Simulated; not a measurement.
# BaZrO3 (Pm-3m): G0W0 under other settings

A base run on BaZrO3 (Pm-3m), then changed inputs.

Main program and level: unnamed code; G0W0 on PBE, plane waves, PAW.

## (1) The structure

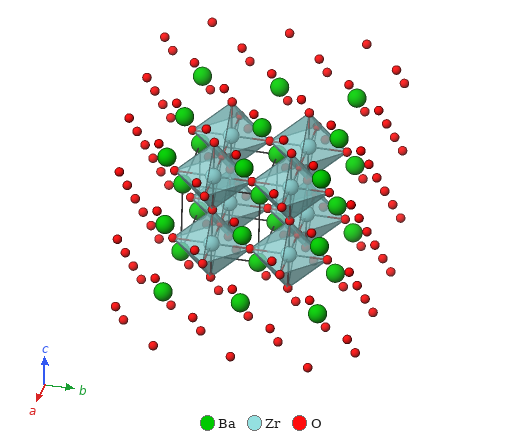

The cell as given, slightly off an axis (barium green, zirconium light teal, oxygen red). 2×2×2 cells are drawn. Some periodic images of atoms are drawn too.

The cell and positions come from the Crystallography Open Database and are kept as given unless a step says otherwise. Spin-orbit coupling is left out unless a step names it. The default PAW set here is soft_2. Its files were made with PBE.

## (2) The base run: 4×4×4 mesh, 219 empty bands, screening to 120 eV

G0W0 replaces the xc potential by the self-energy, built once from these orbitals. Only a window of levels is corrected, while the sums run over the empty bands that the input names.

File input.yaml:

```yaml
crystal:
  lattice:
    - [4.19134, 0.0, 0.0]
    - [0.0, 4.19134, 0.0]
    - [0.0, 0.0, 4.19134]
  atoms:
    - { symbol: Ba, position: [0.0, 0.0, 0.0] }
    - { symbol: Zr, position: [0.5, 0.5, 0.5] }
    - { symbol: O, position: [0.0, 0.5, 0.5] }
    - { symbol: O, position: [0.5, 0.0, 0.5] }
    - { symbol: O, position: [0.5, 0.5, 0.0] }
kpoints:
  mp_grid: { grid: [4, 4, 4] }
hamiltonian:
  xc: pbe
scf:
  occupations: { method: fixed }
gw:
  n_empty_bands: 219
  ecut_chi: 120
  qp_bands: [v2, c2]
  qp_kpoints: band_edges
  screening: { model: contour_deformation }
```

Started as:

```bash
$ dft run input.yaml --threads 3 --pin off --max-ram 64512MiB --backend cuda --events-out ev --progress --plain --runs-dir out --devices 1 --max-vram 24GiB  # rebuilt from the run's record
```

Numbers of over 12 decimals in the logs are rounded to 6 here.

The log of the run:

```text
GPUs: using 1 of 1 available (devices: 1).
Engine: dft, x86_64-unknown-linux-gnu
Pseudopotentials: kind: paw
Pseudopotential: Ba, paw, valence charge 10, recommended cutoff 420 eV (normal), Ba.paw
Pseudopotential: Zr, paw, valence charge 12, recommended cutoff 420 eV (normal), Zr.paw
Pseudopotential: O, paw, valence charge 6, recommended cutoff 420 eV (normal), O.paw
Functional definition: PBE
  parameter kappa = 0.804
  parameter beta = 0.066725
  exchange = pbe_x(kappa = kappa, mu = beta*pi^2/3)
  correlation = pbe_c(beta = beta)
device memory: the entry about to start is reckoned to put 0.6 GiB on a device that reports 66.7 GiB free (of which the cap on the GPU budget leaves the run 24.0 GiB)
GPU FFT provider: cuFFT
GPU libraries: cuBLAS 13.8.2, cuFFT 12.4.0, cuSOLVER 12.3.4
Crystal: 5 atoms, lattice volume = 73.631 Å³
Basis set: ecut = 420 eV, 1419 PW (Γ)
Bands: 25, of which v1, the nominal top of the filled ones, is band 20 counted from 1 (19 counted from 0)
Symmetry: 48 space group operations
Space group: Pm-3m (ITA 221), of the structure as read, at distance tolerance 4.2e-5 Å
k-points: 10 of 64
Non-local potential: Ba, projectors of the file, l = 0: 3, l = 1: 2, l = 2: 2, l = 3: 2
Non-local potential: Zr, projectors of the file, l = 0: 3, l = 1: 2, l = 2: 2, l = 3: 2
Non-local potential: O, projectors of the file, l = 0: 2, l = 1: 2, l = 2: 1
PAW form: soft (Blöchl's): semilocal exchange-correlation on the pseudo side does not see the compensation charge
PAW one-centre angular grid: Ba, 194 points (default); XC on 64 Gauss nodes
PAW one-centre angular grid: Zr, 590 points (default); XC on 64 Gauss nodes
PAW one-centre angular grid: O, 110 points (default); XC on 64 Gauss nodes
Initial density: superposition of atomic densities (neutral atoms: chi_scale 0, normalization atom), corrected by the library's trained network
Initial wavefunctions: pseudopotential atomic-orbital guess
GPU buffer pool allocated for 27000 grid points (all kernels)
GPU transforms: local potential and band sums: pruned to the plane-wave sphere, on 30×30×30
Functional: x = pbe(κ = 0.804, μ = 0.219515), c = pbe(β = 0.066725)
SCF iter   1: F=—  HF=-11844.660327 eV  |F-HF|=—  |Δ(HF+E_count)|=         —  Δρ=6.78e-4  dr2=9.52e-5  ethr=1.77e-3  ⟨swp⟩=4.1  Hψ=1090  notcnv=0  defer=22
preconditioner: auto → Resta (q_TF=auto, 2.464 Å⁻¹)  ε∞=3.7  [insulator: Δε(μ)=3.227 eV  Ē_g=16.153 eV  n_scr=18 (ndim 8)  ℏωp=26.7 eV  f_vac=0.000  ε∞_Penn≈3.7]
SCF iter   2: F=—  HF=-11844.660562 eV  |F-HF|=—  |Δ(HF+E_count)|=   2.36e-4  Δρ=4.15e-4  dr2=5.18e-5  ethr=2.38e-7  ⟨swp⟩=3.0  Hψ=618  notcnv=0  defer=26
SCF iter   3: F=—  HF=-11844.660684 eV  |F-HF|=—  |Δ(HF+E_count)|=   1.21e-4  Δρ=2.40e-4  dr2=2.74e-5  ethr=1.29e-7  ⟨swp⟩=2.0  Hψ=390  notcnv=0  defer=27
[...]
E_xc         = -556.321668
  E_vxc        = -615.808301  (∫ρ·V_xc dr)
  E_paw        = -8652.427179  (= ΣΔE_a)
  E_vpaw       = -221.060337  (= ΣTr[D̂ρ^β])
  E_aug_tail   = 0.007366  (compensation charges beyond the density's cutoff)
  E_ewald      = -2693.776990
  E_smearing   = -0.000000  (= −TS)
  E_closure    = -0.000000  (closes the sum)
  Σ components = -11844.660692   (vs F -11844.660692, Δ=0.00e0)
--- Band table (eV; the first three rows and the last of 10) ---
  k-point 0: bands = [... 16 lower, 8.8343, 9.6370, 9.6370, 9.6370, 13.0668, 13.0668, 13.0668, 14.5816, ... 1 higher]
  k-point 1: bands = [... 16 lower, 8.4886, 8.5865, 9.4899, 9.4899, 13.2353, 14.2512, 14.2512, 15.4179, ... 1 higher]
  k-point 2: bands = [... 16 lower, 8.1127, 8.1947, 9.4072, 9.4072, 13.4330, 15.5478, 15.5478, 16.3475, ... 1 higher]
  k-point 9: bands = [... 16 lower, 7.3392, 9.8328, 9.8328, 9.8328, 15.9012, 15.9012, 15.9012, 16.8255, ... 1 higher]
--- G₀W₀: contour deformation, 6 samples at zero and on the imaginary axis and 1 off it, 64 q-points, 219 empty bands' worth ---
  eigenvalues of the whole cell's RPA ε∞ on this k-mesh (on a slab, of 1 + 4πα/V) = 4.7474, 4.7474, 4.7474; static W/v taken at q = 0 is 0.210643
  bands read: the sum over 239 bands ends inside a degenerate multiplet in 1 slot, whose members it reads at an even weight; the widest, k=6: bands 239 to 240 (counted from 1) at 1/2 each
  gw.qp_kpoints: band_edges: 8 of 10 stored k-points solved, in 1 pass; an edge of the gap read off the rows below is read off those points alone
    valence top: of the k-points left out ik 3 came nearest to being solved in a further pass, in band 19 (counted from 1, as in the quasiparticle table): it holds the edge there only if its correction is more favourable than any solved in that band by at least 0.548 eV; those differ by 0.133 eV
    conduction bottom: of the k-points left out ik 3 came nearest to being solved in a further pass, in band 21 (counted from 1, as in the quasiparticle table): it holds the edge there only if its correction is more favourable than any solved in that band by at least 1.128 eV; those differ by 0.455 eV
    ik  band        ε_KS         Σx   Σc(E_QP)       V_xc       Z   E_QP_lin       E_QP  E_QP is
     0    19      9.6370   -26.4403     4.6318   -21.2626  0.7536     9.0871     9.0910  root
     0    20      9.6370   -26.4403     4.6318   -21.2626  0.7536     9.0871     9.0910  root
     0    21     13.0668    -9.5629    -4.7423   -15.1695  0.8131    13.9384    13.9311  root
     0    22     13.0668    -9.5629    -4.7423   -15.1695  0.8131    13.9384    13.9311  root
     1    19      9.4899   -26.4630     4.6543   -21.2396  0.7542     8.9165     8.9208  root
     1    20      9.4899   -26.4630     4.6543   -21.2396  0.7542     8.9165     8.9208  root
     1    21     13.2353    -9.7662    -4.8435   -15.5204  0.8106    14.1545    14.1460  root
     1    22     14.2512   -11.1355    -4.7778   -16.9231  0.7956    15.2729    15.2609  root
[...]
9    19      9.8328   -25.4957     4.5535   -20.4220  0.7463     9.3089     9.3125  root
     9    20      9.8328   -25.4957     4.5535   -20.4220  0.7463     9.3089     9.3125  root
     9    21     15.9012    -7.5861    -4.3619   -12.6896  0.8276    16.6481    16.6428  root
     9    22     15.9012    -7.5861    -4.3619   -12.6896  0.8276    16.6481    16.6428  root
[key lines of the parts left out:]
SCF converged after 6 iterations
Free energy (F): -11844.660692 eV
Fermi energy:    9.832809 eV
```

Run time: 14 s. Hardware: 1 × NVIDIA H100 80GB HBM3 (shared by 3 runs) with 3 threads of AMD EPYC 7R13 (Zen 3), shared host; peak memory 1.2 GiB; 19 s of CPU time.

Reading the cycles: dr2 is the Hartree energy of the density residual (eV), the measure of convergence; HF is the Harris–Foulkes estimate of the energy, which meets the free energy F at convergence.

This step gave:

```yaml
bands_summed: 239
rpa_eps_infinity_on_this_mesh_eigenvalues: 4.747, 4.747, 4.747
plane_waves_in_the_screening_matrix: 251
q_points_in_the_mesh: 64
g0w0_gap_on_the_mesh: 4.619 eV
k_of_the_valence_top: -0.5, -0.5, -0.5
k_of_the_conduction_bottom: 0, 0, 0
starting_gap_on_the_mesh: 3.234 eV
z_at_the_valence_top: 0.7463
z_at_the_conduction_bottom: 0.8131
least_direct_g0w0_gap_on_the_computed_points: 4.840 eV
```

The gap on the mesh goes from 3.23 eV to 4.62 eV, a correction of +1.38 eV. Between the two edge states, bare exchange in place of the xc potential would open the gap by 10.68 eV, and correlation takes back 9.30 eV.

## (3) Variant: wider window of levels

input.yaml, as its differences from that of step 2:

```diff
@@ -18,6 +18,6 @@
 gw:
-  n_empty_bands: 219
-  ecut_chi: 120
-  qp_bands: [v2, c2]
-  qp_kpoints: band_edges
+  n_empty_bands: 167
+  ecut_chi: 100
+  qp_bands: [v6, c6]
+  qp_kpoints: [[0, 0, 0]]
   screening: { model: contour_deformation }
```

The log of the run:

```text
GPUs: using 1 of 1 available (devices: 1).
[...]
GPU FFT provider: cuFFT
GPU libraries: cuBLAS 13.8.2, cuFFT 12.4.0, cuSOLVER 12.3.4
Crystal: 5 atoms, lattice volume = 73.631 Å³
Basis set: ecut = 420 eV, 1419 PW (Γ)
Bands: 25, of which v1, the nominal top of the filled ones, is band 20 counted from 1 (19 counted from 0)
[... 1 set-up line as in the run before ...]
[...]
k-points: 10 of 64
[...]
GPU buffer pool allocated for 27000 grid points (all kernels)
[...]
SCF iter   1: F=—  HF=-11844.660327 eV  |F-HF|=—  |Δ(HF+E_count)|=         —  Δρ=6.78e-4  dr2=9.52e-5  ethr=1.77e-3  ⟨swp⟩=4.1  Hψ=1090  notcnv=0  defer=22
[...]
SCF iter   6: F=-11844.660692 eV  HF=-11844.660692 eV  |F-HF|=4.03e-9  |Δ(HF+E_count)|=   1.68e-8  Δρ=2.87e-6  dr2=6.47e-9  ethr=2.50e-10  ⟨swp⟩=9.0  Hψ=1066  notcnv=0
SCF 1 converged in 6 iterations: F = -11844.660692 eV  dr2 = 6.47e-9
[...]
NSCF: frozen V_eff on 10 k-points, pencils in batches of 32, up to order 100
[...]
NSCF: frozen V_eff on 10 k-points
G₀W₀ screening: q 1/10
[... further progress lines ...]
SCF converged after 6 iterations
Free energy (F): -11844.660692 eV
[...]
Internal energy: -11844.660692 eV  (E = F + TS)
E sigma→0 (E₀):  -11844.660692 eV
Fermi energy:    9.832809 eV
[...]
--- Band table (eV; the first three rows and the last of 10) ---
  k-point 0: bands = [... 16 lower, 8.8343, 9.6370, 9.6370, 9.6370, 13.0668, 13.0668, 13.0668, 14.5816, ... 1 higher]
  k-point 1: bands = [... 16 lower, 8.4886, 8.5865, 9.4899, 9.4899, 13.2353, 14.2512, 14.2512, 15.4179, ... 1 higher]
  k-point 2: bands = [... 16 lower, 8.1127, 8.1947, 9.4072, 9.4072, 13.4330, 15.5478, 15.5478, 16.3475, ... 1 higher]
  k-point 9: bands = [... 16 lower, 7.3392, 9.8328, 9.8328, 9.8328, 15.9012, 15.9012, 15.9012, 16.8255, ... 1 higher]
[...]
0    15      8.8343   -24.3611     4.6971   -19.0923  0.7429     8.2575     8.2626  root
     0    16      8.8343   -24.3611     4.6971   -19.0923  0.7429     8.2575     8.2626  root
     0    17      8.8343   -24.3611     4.6971   -19.0923  0.7429     8.2575     8.2626  root
     0    18      9.6370   -26.4403     4.7252   -21.2626  0.7552     9.1817     9.1844  root
     0    19      9.6370   -26.4403     4.7252   -21.2626  0.7552     9.1817     9.1844  root
     0    20      9.6370   -26.4403     4.7252   -21.2626  0.7552     9.1817     9.1844  root
     0    21     13.0668    -9.5629    -4.6778   -15.1695  0.8137    14.0042    13.9957  root
     0    22     13.0668    -9.5629    -4.6778   -15.1695  0.8137    14.0042    13.9957  root
     0    23     13.0668    -9.5629    -4.6778   -15.1695  0.8137    14.0042    13.9957  root
     0    24     14.5816    -6.2865    -4.1375   -11.0222  0.8357    15.1829    15.1798  root
     0    25     14.5816    -6.2865    -4.1375   -11.0222  0.8357    15.1829    15.1798  root
     0    26     15.8117    -7.8325    -4.2898   -12.7684  0.8307    16.4615    16.4578  root
```

Elapsed: 8.7 s, on 1 × NVIDIA H100 80GB HBM3 (shared by 3 runs) with 3 threads; peak memory 1.1 GiB; 8.6 s of CPU time.

Absolute levels on the run's own zero. QP, by row:

| k index | band | KS (eV) | Sigma_x (eV) | Sigma_c (eV) | Vxc (eV) | Z | QP linearised (eV) | QP (eV) | source | doubts |
| --- | --- | --- | --- | --- | --- | --- | --- | --- | --- | --- |
| 0 | 15 | 8.834 | -24.36 | 4.697 | -19.09 | 0.7429 | 8.258 | 8.263 | root |  |
| 0 | 16 | 8.834 | -24.36 | 4.697 | -19.09 | 0.7429 | 8.258 | 8.263 | root |  |
| 0 | 17 | 8.834 | -24.36 | 4.697 | -19.09 | 0.7429 | 8.258 | 8.263 | root |  |
| 0 | 18 | 9.637 | -26.44 | 4.725 | -21.26 | 0.7552 | 9.182 | 9.184 | root |  |
| 0 | 19 | 9.637 | -26.44 | 4.725 | -21.26 | 0.7552 | 9.182 | 9.184 | root |  |
| 0 | 20 | 9.637 | -26.44 | 4.725 | -21.26 | 0.7552 | 9.182 | 9.184 | root |  |
| 0 | 21 | 13.07 | -9.563 | -4.678 | -15.17 | 0.8137 | 14 | 14 | root |  |
| 0 | 22 | 13.07 | -9.563 | -4.678 | -15.17 | 0.8137 | 14 | 14 | root |  |
| 0 | 23 | 13.07 | -9.563 | -4.678 | -15.17 | 0.8137 | 14 | 14 | root |  |
| 0 | 24 | 14.58 | -6.287 | -4.138 | -11.02 | 0.8357 | 15.18 | 15.18 | root |  |
| 0 | 25 | 14.58 | -6.287 | -4.138 | -11.02 | 0.8357 | 15.18 | 15.18 | root |  |
| 0 | 26 | 15.81 | -7.832 | -4.29 | -12.77 | 0.8307 | 16.46 | 16.46 | root |  |

Against the base:

| setting | base | variant |
| --- | --- | --- |
| empty bands | 219 | 167 |
| screening cutoff (eV) | 120 | 100 |
| levels asked | v2 to c2 | v6 to c6 |
| points asked | band edges | [[0, 0, 0]] |

## (4) Variant: all filled levels at the zone centre

input.yaml, as its differences from that of step 3:

```diff
@@ -20,3 +20,3 @@
   ecut_chi: 100
-  qp_bands: [v6, c6]
+  qp_bands: [lowest, c2]
   qp_kpoints: [[0, 0, 0]]
```

The log of the run:

```text
GPUs: using 1 of 1 available (devices: 1).
[...]
GPU FFT provider: cuFFT
GPU libraries: cuBLAS 13.8.2, cuFFT 12.4.0, cuSOLVER 12.3.4
Crystal: 5 atoms, lattice volume = 73.631 Å³
Basis set: ecut = 420 eV, 1419 PW (Γ)
Bands: 25, of which v1, the nominal top of the filled ones, is band 20 counted from 1 (19 counted from 0)
[... 1 set-up line as in the run before ...]
[...]
k-points: 10 of 64
[...]
GPU buffer pool allocated for 27000 grid points (all kernels)
[...]
SCF iter   1: F=—  HF=-11844.660327 eV  |F-HF|=—  |Δ(HF+E_count)|=         —  Δρ=6.78e-4  dr2=9.52e-5  ethr=1.77e-3  ⟨swp⟩=4.1  Hψ=1090  notcnv=0  defer=22
[...]
SCF iter   6: F=-11844.660692 eV  HF=-11844.660692 eV  |F-HF|=4.03e-9  |Δ(HF+E_count)|=   1.68e-8  Δρ=2.87e-6  dr2=6.47e-9  ethr=2.50e-10  ⟨swp⟩=9.0  Hψ=1066  notcnv=0
SCF 1 converged in 6 iterations: F = -11844.660692 eV  dr2 = 6.47e-9
[...]
G₀W₀ screening: q 1/10
[... further progress lines ...]
SCF converged after 6 iterations
Free energy (F): -11844.660692 eV
[...]
Internal energy: -11844.660692 eV  (E = F + TS)
E sigma→0 (E₀):  -11844.660692 eV
Fermi energy:    9.832809 eV
[...]
--- Band table (eV; the first three rows and the last of 10) ---
  k-point 0: bands = [... 16 lower, 8.8343, 9.6370, 9.6370, 9.6370, 13.0668, 13.0668, 13.0668, 14.5816, ... 1 higher]
  k-point 1: bands = [... 16 lower, 8.4886, 8.5865, 9.4899, 9.4899, 13.2353, 14.2512, 14.2512, 15.4179, ... 1 higher]
  k-point 2: bands = [... 16 lower, 8.1127, 8.1947, 9.4072, 9.4072, 13.4330, 15.5478, 15.5478, 16.3475, ... 1 higher]
  k-point 9: bands = [... 16 lower, 7.3392, 9.8328, 9.8328, 9.8328, 15.9012, 15.9012, 15.9012, 16.8255, ... 1 higher]
[...]
0     1    -37.1563   -41.8991    12.4266   -28.2079  0.7351   -38.3932   -38.4208  root
     0     2    -15.3413   -30.9059     8.5065   -21.5898  0.6792   -16.1983   -16.1509  root
     0     3    -15.3212   -33.3521     7.0322   -24.9345  0.7361   -16.7262   -16.7066  root
     0     4    -15.3212   -33.3521     7.0322   -24.9345  0.7361   -16.7262   -16.7066  root
     0     5    -15.3212   -33.3521     7.0322   -24.9345  0.7361   -16.7262   -16.7066  root
     0     6     -6.5042   -32.9763    10.2158   -21.5237  0.6429    -7.7980    -7.7410  root
     0     7     -6.2292   -33.2572    10.2448   -21.7896  0.6303    -7.4825    -7.4520  root
     0     8     -6.2292   -33.2572    10.2448   -21.7896  0.6303    -7.4825    -7.4520  root
[...]
0    19      9.6370   -26.4403     4.7252   -21.2626  0.7552     9.1817     9.1844  root
     0    20      9.6370   -26.4403     4.7252   -21.2626  0.7552     9.1817     9.1844  root
     0    21     13.0668    -9.5629    -4.6778   -15.1695  0.8137    14.0042    13.9957  root
     0    22     13.0668    -9.5629    -4.6778   -15.1695  0.8137    14.0042    13.9957  root
```

Elapsed: 9.6 s, on 1 × NVIDIA H100 80GB HBM3 (shared by 3 runs) with 3 threads; peak memory 1.1 GiB.

Absolute levels on the run's own zero. QP, by row:

| k index | band | KS (eV) | Sigma_x (eV) | Sigma_c (eV) | Vxc (eV) | Z | QP linearised (eV) | QP (eV) | source | doubts |
| --- | --- | --- | --- | --- | --- | --- | --- | --- | --- | --- |
| 0 | 1 | -37.16 | -41.9 | 12.43 | -28.21 | 0.7351 | -38.39 | -38.42 | root |  |
| 0 | 2 | -15.34 | -30.91 | 8.507 | -21.59 | 0.6792 | -16.2 | -16.15 | root |  |
| 0 | 3 | -15.32 | -33.35 | 7.032 | -24.93 | 0.7361 | -16.73 | -16.71 | root |  |
| 0 | 4 | -15.32 | -33.35 | 7.032 | -24.93 | 0.7361 | -16.73 | -16.71 | root |  |
| 0 | 5 | -15.32 | -33.35 | 7.032 | -24.93 | 0.7361 | -16.73 | -16.71 | root |  |
| 0 | 6 | -6.504 | -32.98 | 10.22 | -21.52 | 0.6429 | -7.798 | -7.741 | root |  |
| 0 | 7 | -6.229 | -33.26 | 10.24 | -21.79 | 0.6303 | -7.482 | -7.452 | root |  |
| 0 | 8 | -6.229 | -33.26 | 10.24 | -21.79 | 0.6303 | -7.482 | -7.452 | root |  |
| 0 | 9 | -0.4877 | -23.6 | 3.797 | -18.34 | 0.795 | -1.988 | -1.957 | root |  |
| 0 | 10 | -0.4877 | -23.6 | 3.797 | -18.34 | 0.795 | -1.988 | -1.957 | root |  |
| 0 | 11 | -0.4877 | -23.6 | 3.797 | -18.34 | 0.795 | -1.988 | -1.957 | root |  |
| 0 | 12 | 8.405 | -25.28 | 4.771 | -19.84 | 0.7494 | 7.735 | 7.742 | root |  |
| 0 | 13 | 8.405 | -25.28 | 4.771 | -19.84 | 0.7494 | 7.735 | 7.742 | root |  |
| 0 | 14 | 8.405 | -25.28 | 4.771 | -19.84 | 0.7494 | 7.735 | 7.742 | root |  |
| 0 | 15 | 8.834 | -24.36 | 4.697 | -19.09 | 0.7429 | 8.258 | 8.263 | root |  |
| 0 | 16 | 8.834 | -24.36 | 4.697 | -19.09 | 0.7429 | 8.258 | 8.263 | root |  |
| 0 | 17 | 8.834 | -24.36 | 4.697 | -19.09 | 0.7429 | 8.258 | 8.263 | root |  |
| 0 | 18 | 9.637 | -26.44 | 4.725 | -21.26 | 0.7552 | 9.182 | 9.184 | root |  |
| 0 | 19 | 9.637 | -26.44 | 4.725 | -21.26 | 0.7552 | 9.182 | 9.184 | root |  |
| 0 | 20 | 9.637 | -26.44 | 4.725 | -21.26 | 0.7552 | 9.182 | 9.184 | root |  |
| 0 | 21 | 13.07 | -9.563 | -4.678 | -15.17 | 0.8137 | 14 | 14 | root |  |
| 0 | 22 | 13.07 | -9.563 | -4.678 | -15.17 | 0.8137 | 14 | 14 | root |  |

Against the base:

| setting | base | variant |
| --- | --- | --- |
| empty bands | 219 | 167 |
| screening cutoff (eV) | 120 | 100 |
| levels asked | v2 to c2 | lowest to c2 |
| points asked | band edges | [[0, 0, 0]] |

## (5) What came out

```json
{
 "base": "4.62 eV, 14 s",
 "wider window of levels": "direct gap at the listed points 4.81 eV, 8.7 s",
 "all filled levels at the zone centre": "direct gap at the listed points 4.81 eV, 9.6 s"
}
```

**Reading.** Wider window of levels: only the listed points were computed; the least direct gap there is 4.81 eV, with empty bands, screening cutoff, levels asked and points asked changed against the base. All filled levels at the zone centre: only the listed points were computed; the least direct gap there is 4.81 eV, with empty bands, screening cutoff, levels asked and points asked changed against the base. All runs here use a coarse mesh and modest cutoffs; they test settings and are not final values. The 4×4×4 mesh is coarse for this cell (its supercell is 17 Å along the shortest edge). The RPA ε∞ on it, from the PBE start, is 4.75; such meshes misread the long-range screening, most where the gap is narrow. This is the ideal cubic cell; many perovskites, halides above all, are cubic only on average, and local tilts or off-centring can widen the gap. The many-body steps are scalar-relativistic: spin-orbit coupling is not in them.

[Paths, hosts, dates, memory and timing lines, banners, echoed tables and standing remarks are left out of the program output.]

[Logs are printed without paths, hosts, clocks, repeated set-up lines and the standing remarks that a program may print on its own settings, such as how far it seeks lower states.]

[Runs of the session that timed out or met a known fault of the program may be left out.]

[Cells called generated may have been cut or substituted from an entry of the Crystallography Open Database or the Materials Project.]

[Hosts, paths, dates, database ids (printed as entryN), source tags and the programs' standing remarks are cut or masked in the printed files.]
